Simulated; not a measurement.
# ZrH₃ (doublet): PBE, revPBE, r2SCAN, B97M-V, PBE0, B3LYP over vertical spin and charge gaps and displaced geometries, def2-SVP

Aim: run ZrH₃ (doublet) with these functionals over vertical spin and charge gaps and displaced geometries, and hold them against the top wave-function level at the same points.

Program: an electronic-structure code, Gaussian basis. Level of theory: def2-SVP, all electrons in the functionals. These are calculated values, not measurements.

Plan: PBE, revPBE, r2SCAN, B97M-V, PBE0, B3LYP, at charge 0, doublet; charge 0, quartet; charge 1, singlet; charge 1, triplet; displaced geometry v1; displaced geometry v2 (not every functional at every point).

29 further runs of the same task are left out: 13 for a known fault of the program, 8 that didn't finish, 8 set aside as unsound or not needed.

**1. The system**

The geometry is a PBE0/def2-TZVP stationary point (not a proven minimum). No spin-orbit coupling is included. Elements past krypton take def2 core potentials.

4 atoms, charge 0, spin multiplicity 2.

Atoms are counted from 1 here; the program's logs count them from 0.

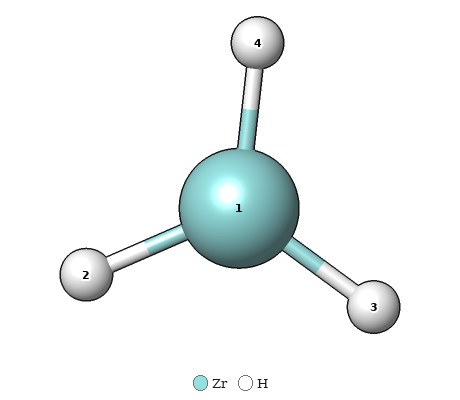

The structure; zirconium light teal, hydrogen white; atoms are numbered from 1 in the order of the file.

No dispersion term is added; B97M-V holds VV10 nonlocal correlation. B3LYP takes the VWN-RPA correlation.

The geometry shown and the zero of energy belong to the point charge 0, doublet. The yardstick, UCCSD(T), and other wave-function levels (R restricted, U unrestricted, valence and pair active spaces) come from earlier runs.

**2. PBE, charge 0, doublet**

in.yaml reads:

```yaml
crystal:
  periodic: [false, false, false]
  atoms:
    - {symbol: Zr, position_ang: [0.000000, 0.000000, 0.000000]}
    - {symbol: H, position_ang: [1.859864, 0.018007, 0.007700]}
    - {symbol: H, position_ang: [-0.945522, 1.601699, -0.004900]}
    - {symbol: H, position_ang: [-0.914341, -1.619706, -0.002800]}
basis:
  gaussian: {orbitals: def2-SVP}
magnetization: {spin_polarized: true, initial_magnetization: 1}
hamiltonian: {xc: {name: PBE}}
output: {orbitals: {seedname: orbitals}}
```

Command:

```bash
$ dft run in.yaml --threads 1 --pin off --events-out ev --progress --plain --max-ram 2393MiB
```

Log, shortened:

```text
Functional definition: PBE
  name "PBE"
  cite "Perdew, Burke & Ernzerhof, Phys. Rev. Lett. 77, 3865 (1996) doi:10.1103/PhysRevLett.77.3865"
  parent pbe
[...]
452 factors; their error is unknown
[...]
mean field -1325.65687353 eV, -48.7169915396 hartree, gradient 2.2e-5 eV, S^2 0.751717; 7 other end points of the search recorded, 0 dependent functions left out
reference -1325.65693407 eV, -48.7169937645 hartree; 8, 7 occupied and 38, 39 virtual orbitals, 452 factors
Total energy: -1325.65693407 eV, -48.7169937645 hartree
```

Run time: 8.5 s. Hardware: 1 thread of Arm Neoverse V1, shared host.

From the report: ⟨S²⟩ of the determinant 0.752 (pure doublet: 0.75).

**3. PBE, charge 0, quartet**

in.yaml: that of step 2 with these lines changed.

```diff
@@ -9,3 +9,3 @@
   gaussian: {orbitals: def2-SVP}
-magnetization: {spin_polarized: true, initial_magnetization: 1}
+magnetization: {spin_polarized: true, initial_magnetization: 3}
 hamiltonian: {xc: {name: PBE}}
```

The command is unchanged.

Log, shortened:

```text
Functional definition: PBE
  name "PBE"
  cite "Perdew, Burke & Ernzerhof, Phys. Rev. Lett. 77, 3865 (1996) doi:10.1103/PhysRevLett.77.3865"
  parent pbe
[...]
452 factors; their error is unknown
[...]
mean field -1322.46194641 eV, -48.5995801338 hartree, gradient 1.4e-6 eV, S^2 3.752860; 14 other end points of the search recorded, 0 dependent functions left out
reference -1322.46200954 eV, -48.5995824535 hartree; 9, 6 occupied and 37, 40 virtual orbitals, 452 factors
Total energy: -1322.46200954 eV, -48.5995824535 hartree
```

It took 23 s on 1 thread of Arm Neoverse V1, shared host.

From the report: ⟨S²⟩ of the determinant 3.753 (pure quartet: 3.75).

From charge 0, doublet: +3.195 eV.

**4. PBE, charge 1, singlet**

in.yaml: that of step 3 with these lines changed.

```diff
@@ -9,3 +9,3 @@
   gaussian: {orbitals: def2-SVP}
-magnetization: {spin_polarized: true, initial_magnetization: 3}
+total_charge: 1
 hamiltonian: {xc: {name: PBE}}
```

The command is unchanged.

Log, shortened:

```text
Functional definition: PBE
  name "PBE"
  cite "Perdew, Burke & Ernzerhof, Phys. Rev. Lett. 77, 3865 (1996) doi:10.1103/PhysRevLett.77.3865"
  parent pbe
[...]
452 factors; their error is unknown
[...]
mean field -1318.00380230 eV, -48.4357463594 hartree, gradient 8.0e-5 eV, S^2 0.000000; 0 other end points of the search recorded, 0 dependent functions left out
reference -1318.00386692 eV, -48.4357487343 hartree; 7, 7 occupied and 39, 39 virtual orbitals, 452 factors
Total energy: -1318.00386692 eV, -48.4357487343 hartree
```

Run time: 0.79 s. Hardware: 1 thread of Arm Neoverse V1, shared host.

From charge 0, doublet: +7.653 eV.

**5. PBE, charge 1, triplet**

in.yaml: that of step 4 with these lines changed.

```diff
@@ -10,2 +10,3 @@
 total_charge: 1
+magnetization: {spin_polarized: true, initial_magnetization: 2}
 hamiltonian: {xc: {name: PBE}}
```

Launched as before.

Log, shortened:

```text
Functional definition: PBE
  name "PBE"
  cite "Perdew, Burke & Ernzerhof, Phys. Rev. Lett. 77, 3865 (1996) doi:10.1103/PhysRevLett.77.3865"
  parent pbe
[...]
452 factors; their error is unknown
[...]
mean field -1315.69127086 eV, -48.3507623965 hartree, gradient 6.9e-6 eV, S^2 2.005724; 24 other end points of the search recorded, 0 dependent functions left out
reference -1315.69132221 eV, -48.3507642837 hartree; 8, 6 occupied and 38, 40 virtual orbitals, 452 factors
Total energy: -1315.69132221 eV, -48.3507642837 hartree
```

Run time: 51 s. Hardware: 1 thread of Arm Neoverse V1, shared host.

From the report: ⟨S²⟩ of the determinant 2.006 (pure triplet: 2.00).

From charge 0, doublet: +9.966 eV.

**6. PBE, displaced geometry v1**

in.yaml reads:

```yaml
crystal:
  periodic: [false, false, false]
  atoms:
    - {symbol: Zr, position_ang: [0.000100, -0.000079, 0.000951]}
    - {symbol: H, position_ang: [1.859131, 0.001786, -0.002503]}
    - {symbol: H, position_ang: [-0.898291, 1.644788, -0.057716]}
    - {symbol: H, position_ang: [-0.969887, -1.639432, -0.025813]}
basis:
  gaussian: {orbitals: def2-SVP}
magnetization: {spin_polarized: true, initial_magnetization: 1}
hamiltonian: {xc: {name: PBE}}
output: {orbitals: {seedname: orbitals}}
```

Same command.

Log, shortened:

```text
Functional definition: PBE
  name "PBE"
  cite "Perdew, Burke & Ernzerhof, Phys. Rev. Lett. 77, 3865 (1996) doi:10.1103/PhysRevLett.77.3865"
  parent pbe
[...]
452 factors; their error is unknown
[...]
mean field -1325.64927494 eV, -48.7167122968 hartree, gradient 1.7e-5 eV, S^2 0.751810; 6 other end points of the search recorded, 0 dependent functions left out
reference -1325.64933568 eV, -48.7167145287 hartree; 8, 7 occupied and 38, 39 virtual orbitals, 452 factors
Total energy: -1325.64933568 eV, -48.7167145287 hartree
```

Run time: 3.4 s. Hardware: 1 thread of Arm Neoverse V1, shared host.

From the report: ⟨S²⟩ of the determinant 0.752 (pure doublet: 0.75).

From charge 0, doublet: +0.008 eV.

**7. PBE, displaced geometry v2**

in.yaml reads:

```yaml
crystal:
  periodic: [false, false, false]
  atoms:
    - {symbol: Zr, position_ang: [0.002762, 0.001016, -0.000392]}
    - {symbol: H, position_ang: [1.697752, 0.027397, 0.018902]}
    - {symbol: H, position_ang: [-1.031014, 1.578665, -0.001878]}
    - {symbol: H, position_ang: [-0.916724, -1.698010, 0.018436]}
basis:
  gaussian: {orbitals: def2-SVP}
magnetization: {spin_polarized: true, initial_magnetization: 1}
hamiltonian: {xc: {name: PBE}}
output: {orbitals: {seedname: orbitals}}
```

The command is unchanged.

Log, shortened:

```text
Functional definition: PBE
  name "PBE"
  cite "Perdew, Burke & Ernzerhof, Phys. Rev. Lett. 77, 3865 (1996) doi:10.1103/PhysRevLett.77.3865"
  parent pbe
[...]
452 factors; their error is unknown
[...]
mean field -1325.45846128 eV, -48.7097000241 hartree, gradient 1.3e-5 eV, S^2 0.751651; 6 other end points of the search recorded, 0 dependent functions left out
reference -1325.45852138 eV, -48.7097022328 hartree; 8, 7 occupied and 38, 39 virtual orbitals, 452 factors
Total energy: -1325.45852138 eV, -48.7097022328 hartree
```

It took 3.4 s on 1 thread of Arm Neoverse V1, shared host.

From the report: ⟨S²⟩ of the determinant 0.752 (pure doublet: 0.75).

From charge 0, doublet: +0.198 eV.

**8. revPBE, charge 0, doublet**

in.yaml reads:

```yaml
crystal:
  periodic: [false, false, false]
  atoms:
    - {symbol: Zr, position_ang: [0.000000, 0.000000, 0.000000]}
    - {symbol: H, position_ang: [1.859864, 0.018007, 0.007700]}
    - {symbol: H, position_ang: [-0.945522, 1.601699, -0.004900]}
    - {symbol: H, position_ang: [-0.914341, -1.619706, -0.002800]}
basis:
  gaussian: {orbitals: def2-SVP}
magnetization: {spin_polarized: true, initial_magnetization: 1}
hamiltonian: {xc: {name: revPBE}}
```

The command is unchanged.

Log, shortened:

```text
Functional definition: revPBE
  name "revPBE"
  cite "Zhang & Yang, Phys. Rev. Lett. 80, 890 (1998) doi:10.1103/PhysRevLett.80.890"
  cite "Perdew, Burke & Ernzerhof, Phys. Rev. Lett. 77, 3865 (1996) doi:10.1103/PhysRevLett.77.3865"
[...]
452 factors; their error is unknown
[...]
mean field -1326.87412299 eV, -48.7617246323 hartree, gradient 1.9e-5 eV, S^2 0.751737; 7 other end points of the search recorded, 0 dependent functions left out
reference -1326.87419809 eV, -48.7617273922 hartree; 8, 7 occupied and 38, 39 virtual orbitals, 452 factors
Total energy: -1326.87419809 eV, -48.7617273922 hartree
```

It took 9 s on 1 thread of Arm Neoverse V1, shared host.

From the report: ⟨S²⟩ of the determinant 0.752 (pure doublet: 0.75).

**9. revPBE, charge 0, quartet**

in.yaml: that of step 8 with these lines changed.

```diff
@@ -9,3 +9,3 @@
   gaussian: {orbitals: def2-SVP}
-magnetization: {spin_polarized: true, initial_magnetization: 1}
+magnetization: {spin_polarized: true, initial_magnetization: 3}
 hamiltonian: {xc: {name: revPBE}}
```

Same command.

Log, shortened:

```text
Functional definition: revPBE
  name "revPBE"
  cite "Zhang & Yang, Phys. Rev. Lett. 80, 890 (1998) doi:10.1103/PhysRevLett.80.890"
  cite "Perdew, Burke & Ernzerhof, Phys. Rev. Lett. 77, 3865 (1996) doi:10.1103/PhysRevLett.77.3865"
[...]
452 factors; their error is unknown
[...]
mean field -1323.64182154 eV, -48.6429397449 hartree, gradient 9.1e-7 eV, S^2 3.752899; 14 other end points of the search recorded, 0 dependent functions left out
reference -1323.64189964 eV, -48.6429426152 hartree; 9, 6 occupied and 37, 40 virtual orbitals, 452 factors
Total energy: -1323.64189964 eV, -48.6429426152 hartree
```

Run time: 23 s. Hardware: 1 thread of Arm Neoverse V1, shared host.

From the report: ⟨S²⟩ of the determinant 3.753 (pure quartet: 3.75).

From charge 0, doublet: +3.232 eV.

**10. revPBE, charge 1, singlet**

in.yaml: that of step 9 with these lines changed.

```diff
@@ -9,3 +9,3 @@
   gaussian: {orbitals: def2-SVP}
-magnetization: {spin_polarized: true, initial_magnetization: 3}
+total_charge: 1
 hamiltonian: {xc: {name: revPBE}}
```

Launched as before.

Log, shortened:

```text
Functional definition: revPBE
  name "revPBE"
  cite "Zhang & Yang, Phys. Rev. Lett. 80, 890 (1998) doi:10.1103/PhysRevLett.80.890"
  cite "Perdew, Burke & Ernzerhof, Phys. Rev. Lett. 77, 3865 (1996) doi:10.1103/PhysRevLett.77.3865"
[...]
452 factors; their error is unknown
[...]
mean field -1319.28225392 eV, -48.4827285898 hartree, gradient 1.2e-5 eV, S^2 0.000000; 0 other end points of the search recorded, 0 dependent functions left out
reference -1319.28233608 eV, -48.4827316094 hartree; 7, 7 occupied and 39, 39 virtual orbitals, 452 factors
Total energy: -1319.28233608 eV, -48.4827316094 hartree
```

Wall time 0.87 s (1 thread of Arm Neoverse V1, shared host).

From charge 0, doublet: +7.592 eV.

**11. r2SCAN, charge 0, doublet**

in.yaml: that of step 10 with these lines changed.

```diff
@@ -9,3 +9,3 @@
   gaussian: {orbitals: def2-SVP}
-total_charge: 1
-hamiltonian: {xc: {name: revPBE}}
+magnetization: {spin_polarized: true, initial_magnetization: 1}
+hamiltonian: {xc: {name: r2SCAN}}
```

The command is unchanged.

Log, shortened:

```text
Functional definition: r2SCAN
  name "r2SCAN"
  cite "Furness, Kaplan, Ning, Perdew & Sun, J. Phys. Chem. Lett. 11, 8208 (2020) doi:10.1021/acs.jpclett.0c02405"
  cite "Furness, Kaplan, Ning, Perdew & Sun, J. Phys. Chem. Lett. 11, 9248 (2020) doi:10.1021/acs.jpclett.0c03077"
  parent r2scan
[...]
452 factors; their error is unknown
[...]
mean field -1326.18775243 eV, -48.7365009793 hartree, gradient 1.1e-5 eV, S^2 0.753444; 8 other end points of the search recorded, 0 dependent functions left out
reference -1326.18778796 eV, -48.7365022853 hartree; 8, 7 occupied and 38, 39 virtual orbitals, 452 factors
Total energy: -1326.18778796 eV, -48.7365022853 hartree
```

It took 21 s on 1 thread of Arm Neoverse V1, shared host.

From the report: ⟨S²⟩ of the determinant 0.753 (pure doublet: 0.75).

**12. r2SCAN, charge 0, quartet**

in.yaml: that of step 11 with these lines changed.

```diff
@@ -9,3 +9,3 @@
   gaussian: {orbitals: def2-SVP}
-magnetization: {spin_polarized: true, initial_magnetization: 1}
+magnetization: {spin_polarized: true, initial_magnetization: 3}
 hamiltonian: {xc: {name: r2SCAN}}
```

Same command.

Log, shortened:

```text
Functional definition: r2SCAN
  name "r2SCAN"
  cite "Furness, Kaplan, Ning, Perdew & Sun, J. Phys. Chem. Lett. 11, 8208 (2020) doi:10.1021/acs.jpclett.0c02405"
  cite "Furness, Kaplan, Ning, Perdew & Sun, J. Phys. Chem. Lett. 11, 9248 (2020) doi:10.1021/acs.jpclett.0c03077"
  parent r2scan
[...]
452 factors; their error is unknown
[...]
mean field -1322.89239650 eV, -48.6153988828 hartree, gradient 5.8e-6 eV, S^2 3.757286; 17 other end points of the search recorded, 0 dependent functions left out
reference -1322.89243098 eV, -48.6154001498 hartree; 9, 6 occupied and 37, 40 virtual orbitals, 452 factors
Total energy: -1322.89243098 eV, -48.6154001498 hartree
```

Wall time 65 s (1 thread of Arm Neoverse V1, shared host).

From the report: ⟨S²⟩ of the determinant 3.757 (pure quartet: 3.75).

From charge 0, doublet: +3.295 eV.

**13. r2SCAN, charge 1, singlet**

in.yaml: that of step 12 with these lines changed.

```diff
@@ -9,3 +9,3 @@
   gaussian: {orbitals: def2-SVP}
-magnetization: {spin_polarized: true, initial_magnetization: 3}
+total_charge: 1
 hamiltonian: {xc: {name: r2SCAN}}
```

Launched as before.

Log, shortened:

```text
Functional definition: r2SCAN
  name "r2SCAN"
  cite "Furness, Kaplan, Ning, Perdew & Sun, J. Phys. Chem. Lett. 11, 8208 (2020) doi:10.1021/acs.jpclett.0c02405"
  cite "Furness, Kaplan, Ning, Perdew & Sun, J. Phys. Chem. Lett. 11, 9248 (2020) doi:10.1021/acs.jpclett.0c03077"
  parent r2scan
[...]
452 factors; their error is unknown
[...]
mean field -1318.45254801 eV, -48.4522374602 hartree, gradient 1.5e-5 eV, S^2 0.000000; 0 other end points of the search recorded, 0 dependent functions left out
reference -1318.45256853 eV, -48.4522382141 hartree; 7, 7 occupied and 39, 39 virtual orbitals, 452 factors
Total energy: -1318.45256853 eV, -48.4522382141 hartree
```

Wall time 1.8 s (1 thread of Arm Neoverse V1, shared host).

From charge 0, doublet: +7.735 eV.

**14. r2SCAN, charge 1, triplet**

in.yaml: that of step 13 with these lines changed.

```diff
@@ -10,2 +10,3 @@
 total_charge: 1
+magnetization: {spin_polarized: true, initial_magnetization: 2}
 hamiltonian: {xc: {name: r2SCAN}}
```

Launched as before.

Log, shortened:

```text
Functional definition: r2SCAN
  name "r2SCAN"
  cite "Furness, Kaplan, Ning, Perdew & Sun, J. Phys. Chem. Lett. 11, 8208 (2020) doi:10.1021/acs.jpclett.0c02405"
  cite "Furness, Kaplan, Ning, Perdew & Sun, J. Phys. Chem. Lett. 11, 9248 (2020) doi:10.1021/acs.jpclett.0c03077"
  parent r2scan
[...]
452 factors; their error is unknown
[...]
mean field -1316.09742771 eV, -48.3656883856 hartree, gradient 6.6e-6 eV, S^2 2.013009; 13 other end points of the search recorded, 0 dependent functions left out
reference -1316.09744312 eV, -48.3656889518 hartree; 8, 6 occupied and 38, 40 virtual orbitals, 452 factors
Total energy: -1316.09744312 eV, -48.3656889518 hartree
```

Wall time 1.7 min (1 thread of Arm Neoverse V1, shared host).

From the report: ⟨S²⟩ of the determinant 2.013 (pure triplet: 2.00).

From charge 0, doublet: +10.090 eV.

**15. r2SCAN, displaced geometry v1**

in.yaml reads:

```yaml
crystal:
  periodic: [false, false, false]
  atoms:
    - {symbol: Zr, position_ang: [0.000100, -0.000079, 0.000951]}
    - {symbol: H, position_ang: [1.859131, 0.001786, -0.002503]}
    - {symbol: H, position_ang: [-0.898291, 1.644788, -0.057716]}
    - {symbol: H, position_ang: [-0.969887, -1.639432, -0.025813]}
basis:
  gaussian: {orbitals: def2-SVP}
magnetization: {spin_polarized: true, initial_magnetization: 1}
hamiltonian: {xc: {name: r2SCAN}}
output: {forces: true}
```

Same command.

Log:

```text
Functional definition: r2SCAN
  name "r2SCAN"
  cite "Furness, Kaplan, Ning, Perdew & Sun, J. Phys. Chem. Lett. 11, 8208 (2020) doi:10.1021/acs.jpclett.0c02405"
  cite "Furness, Kaplan, Ning, Perdew & Sun, J. Phys. Chem. Lett. 11, 9248 (2020) doi:10.1021/acs.jpclett.0c03077"
  parent r2scan
  parameter k0 = 0.174
  parameter k1 = 0.065
  parameter a1 = 4.9479
  exchange = r2scan_x(k0 = k0, k1 = k1, a1 = a1)
  correlation = r2scan_c
452 factors; their error is unknown
mean field evaluation 1: about -1324.7758 eV, gradient 1.0e1 eV
mean field evaluation 2: about -1325.5531 eV, gradient 3.8e0 eV
mean field evaluation 4: about -1325.6878 eV, gradient 3.0e-1 eV
mean field evaluation 8: about -1325.6800 eV, gradient 1.2e-1 eV
mean field evaluation 16: about -1326.1774 eV, gradient 1.3e-1 eV
mean field evaluation 32: about -1326.1139 eV, gradient 6.8e-1 eV
mean field -1326.17785618 eV, -48.7361372991 hartree, gradient 2.1e-5 eV, S^2 0.753632; 6 other end points of the search recorded, 0 dependent functions left out
the calculation of the forces begins
reference -1326.17789184 eV, -48.7361386096 hartree; 8, 7 occupied and 38, 39 virtual orbitals, 452 factors
Total energy: -1326.17789184 eV, -48.7361386096 hartree
Atom 0 at     0.000100    -0.000079     0.000951 Å, force    -0.260074    -0.164410     0.003409 eV/Å
Atom 1 at     1.859131     0.001786    -0.002503 Å, force     0.021675    -0.035754    -0.003862 eV/Å
Atom 2 at    -0.898291     1.644788    -0.057716 Å, force     0.036694    -0.134653    -0.000056 eV/Å
Atom 3 at    -0.969887    -1.639432    -0.025813 Å, force     0.201704     0.334817     0.000509 eV/Å
Dipole moment:     0.013840     0.007678     0.028858 e Å
```

Run time: 7.5 s. Hardware: 1 thread of Arm Neoverse V1, shared host.

From the report: ⟨S²⟩ of the determinant 0.754 (pure doublet: 0.75).

From charge 0, doublet: +0.010 eV.

**16. r2SCAN, displaced geometry v2**

in.yaml reads:

```yaml
crystal:
  periodic: [false, false, false]
  atoms:
    - {symbol: Zr, position_ang: [0.002762, 0.001016, -0.000392]}
    - {symbol: H, position_ang: [1.697752, 0.027397, 0.018902]}
    - {symbol: H, position_ang: [-1.031014, 1.578665, -0.001878]}
    - {symbol: H, position_ang: [-0.916724, -1.698010, 0.018436]}
basis:
  gaussian: {orbitals: def2-SVP}
magnetization: {spin_polarized: true, initial_magnetization: 1}
hamiltonian: {xc: {name: r2SCAN}}
```

The command is unchanged.

Log, shortened:

```text
Functional definition: r2SCAN
  name "r2SCAN"
  cite "Furness, Kaplan, Ning, Perdew & Sun, J. Phys. Chem. Lett. 11, 8208 (2020) doi:10.1021/acs.jpclett.0c02405"
  cite "Furness, Kaplan, Ning, Perdew & Sun, J. Phys. Chem. Lett. 11, 9248 (2020) doi:10.1021/acs.jpclett.0c03077"
  parent r2scan
[...]
452 factors; their error is unknown
[...]
mean field -1325.98571361 eV, -48.7290761897 hartree, gradient 1.4e-5 eV, S^2 0.753340; 6 other end points of the search recorded, 0 dependent functions left out
reference -1325.98574925 eV, -48.7290774995 hartree; 8, 7 occupied and 38, 39 virtual orbitals, 452 factors
Total energy: -1325.98574925 eV, -48.7290774995 hartree
```

Wall time 7.5 s (1 thread of Arm Neoverse V1, shared host).

From the report: ⟨S²⟩ of the determinant 0.753 (pure doublet: 0.75).

From charge 0, doublet: +0.202 eV.

**17. B97M-V, charge 0, doublet**

in.yaml reads:

```yaml
crystal:
  periodic: [false, false, false]
  atoms:
    - {symbol: Zr, position_ang: [0.000000, 0.000000, 0.000000]}
    - {symbol: H, position_ang: [1.859864, 0.018007, 0.007700]}
    - {symbol: H, position_ang: [-0.945522, 1.601699, -0.004900]}
    - {symbol: H, position_ang: [-0.914341, -1.619706, -0.002800]}
basis:
  gaussian: {orbitals: def2-SVP}
magnetization: {spin_polarized: true, initial_magnetization: 1}
hamiltonian: {xc: {name: B97M-V}}
```

Same command.

Log, shortened:

```text
Functional definition: B97M-V
  name "B97M-V"
  cite "Mardirossian & Head-Gordon, J. Chem. Phys. 142, 074111 (2015) doi:10.1063/1.4907719"
  cite "Becke, J. Chem. Phys. 107, 8554 (1997) doi:10.1063/1.475007"
  cite "Vydrov & Van Voorhis, J. Chem. Phys. 133, 244103 (2010) doi:10.1063/1.3521275"
  # Of w^i u^j: cxij and so on, Table III.
[...]
  gx(w, u) = cx00 + cx01*u + cx02*u^2 + (cx10 + cx11*u)*w
[...]
  gos(w, u) = cos00 + cos01*u + cos03*u^3 + cos10*w + cos32*w^3*u^2
[...]
      + integral(e_c_pw_mod_opposite_spin*gos(b97_w_opposite, b97_u_opposite)) + vv10(b, c)
452 factors; their error is unknown
[...]
mean field -1326.24745550 eV, -48.7386950268 hartree, gradient 1.7e-5 eV, S^2 0.754902; 7 other end points of the search recorded, 0 dependent functions left out
reference -1326.24754332 eV, -48.7386982541 hartree; 8, 7 occupied and 38, 39 virtual orbitals, 452 factors
Total energy: -1326.24754332 eV, -48.7386982541 hartree
```

It took 41 s on 1 thread of Arm Neoverse V1, shared host; peak memory 0.27 GiB.

From the report: ⟨S²⟩ of the determinant 0.755 (pure doublet: 0.75).

(Part 1 of 3 ends here.)
